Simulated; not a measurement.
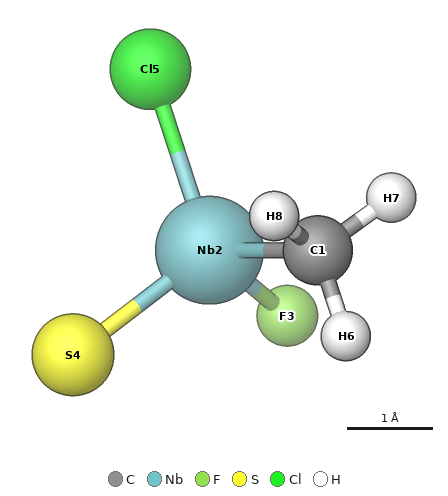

Fig. 1: The structure (ball-and-stick view, seen at a tilt; atoms are numbered from 1 in the order of the input). Sticks mark near contacts. Bond lengths as drawn: Cl–Nb 2.28 Å, C–H 1.09 to 1.10 Å, C–Nb 2.12 Å, F–Nb 1.85 Å and Nb–S 2.13 Å.

# Single-point calculation, with input and output: CH3ClFNbS

System: CH3ClFNbS, SMILES [CH3][Nb]([F])(=[S])[Cl].
Method: RKS SPW92/ANO-RCC-VTZP.

The geometry comes from this level: PBE0-D4/def2-TZVP. Figures and captions count atoms from 1; the log counts them from 0 in places.

What the program printed:
```
Functional definition: SPW92
  name "SPW92"
  cite "Dirac, Proc. Camb. Phil. Soc. 26, 376 (1930) doi:10.1017/S0305004100016108"
  cite "Slater, Phys. Rev. 81, 385 (1951) doi:10.1103/PhysRev.81.385"
  cite "Perdew & Wang, Phys. Rev. B 45, 13244 (1992) doi:10.1103/PhysRevB.45.13244"
  exchange = slater_x
  correlation = pw_c
1848 factors; their error is unknown
mean field evaluation 1: about -130929.2170 eV, gradient 7.7e1 eV
mean field evaluation 2: about -130880.4572 eV, gradient 1.4e2 eV
mean field evaluation 4: about -130938.3008 eV, gradient 4.0e1 eV
mean field evaluation 8: about -130942.5354 eV, gradient 1.8e0 eV
mean field evaluation 16: about -130942.4924 eV, gradient 4.9e-3 eV
mean field -130942.49240628 eV, -4812.0478399216 hartree, gradient 1.7e-5 eV, S^2 0.000000; 0 other end points of the search recorded, 0 dependent functions left out
the calculation of the forces begins
reference -130942.49247798 eV, -4812.0478425565 hartree; 46, 46 occupied and 192, 192 virtual orbitals, 1848 factors
Total energy: -130942.49247798 eV, -4812.0478425565 hartree
Relativity: scalar
Atom 0 at    -0.913600    -0.180697     0.632074 Å, force     0.482655     0.073601    -0.275694 eV/Å
Atom 1 at     0.859560     0.073956    -0.498328 Å, force     0.066247     0.093983     0.425618 eV/Å
Atom 2 at     2.084451    -1.184228     0.092077 Å, force    -0.224653     0.195755    -0.138562 eV/Å
Atom 3 at     0.244014    -0.356972    -2.486965 Å, force    -0.007262    -0.003463    -0.017286 eV/Å
Atom 4 at     1.477886     2.255448    -0.300025 Å, force    -0.110845    -0.323812    -0.060669 eV/Å
Atom 5 at    -1.293015    -1.201928     0.535203 Å, force    -0.097351    -0.265310    -0.054313 eV/Å
Atom 6 at    -0.679544     0.026557     1.683344 Å, force     0.088351     0.056212     0.239615 eV/Å
Atom 7 at    -1.687651     0.510565     0.286919 Å, force    -0.197142     0.173034    -0.118709 eV/Å
Dipole moment:    -0.228356     0.033642     0.354471 e Å
```

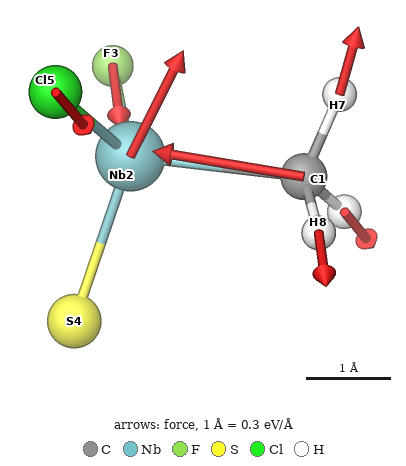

Fig. 2: Forces on the atoms as red arrows (ball-and-stick view, seen at a tilt; atoms are numbered from 1 in the order of the input); the smallest are left out. The largest act on C1 (0.56 eV/Å); Nb2 (0.44 eV/Å); Cl5 (0.35 eV/Å); F3 (0.33 eV/Å), among others. The geometry is not a stationary point of this energy.

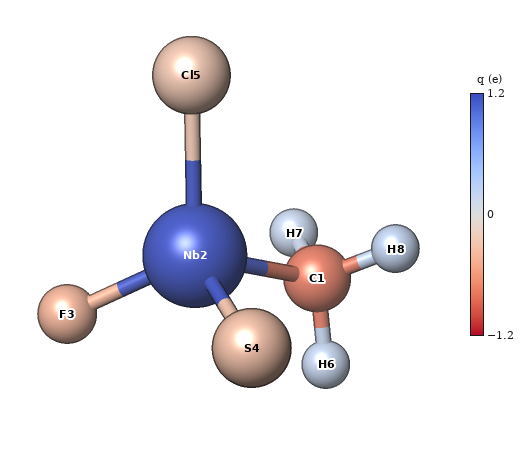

Fig. 3: Mulliken charges, as the colour of each atom (ball-and-stick view, seen at a tilt; atoms are numbered from 1 in the order of the input; Mulliken charges depend strongly on the basis). By element: C −0.80, Nb +1.14, F −0.43, S −0.30, Cl −0.26 and H +0.20 to +0.23 e.

This output came from the following input.

The input:
```yaml
crystal:
  periodic: [false, false, false]
  atoms:
    - {symbol: C, position_ang: [-0.913600, -0.180697, 0.632074]}
    - {symbol: Nb, position_ang: [0.859560, 0.073956, -0.498328]}
    - {symbol: F, position_ang: [2.084451, -1.184228, 0.092077]}
    - {symbol: S, position_ang: [0.244014, -0.356972, -2.486965]}
    - {symbol: Cl, position_ang: [1.477886, 2.255448, -0.300025]}
    - {symbol: H, position_ang: [-1.293015, -1.201928, 0.535203]}
    - {symbol: H, position_ang: [-0.679544, 0.026557, 1.683344]}
    - {symbol: H, position_ang: [-1.687651, 0.510565, 0.286919]}
basis:
  gaussian: {orbitals: ANO-RCC-VTZP}
hamiltonian: {xc: {name: SPW92}}
output: {forces: true}
```

Run as:
```bash
dft run in.yaml --threads 4 --pin off --events-out ev --progress --plain --max-ram 10444MiB
```

Results in brief:

```json
{"quantity": "outcome", "value": "converged"}
{"quantity": "total energy", "value": "−130942.4925 eV"}
{"quantity": "SCF solution under orbital rotations", "value": "stable"}
{"quantity": "largest force (length of the vector)", "value": "0.561 eV/Å"}
{"quantity": "dipole moment", "value": "2.03 D"}
{"quantity": "hardware", "value": "4 threads of Arm Neoverse V2, 23 GiB of memory available, shared host"}
{"quantity": "wall time", "value": "5.5 s (CPU time 20 s)"}
{"quantity": "peak memory", "value": "0.61 GiB"}
```
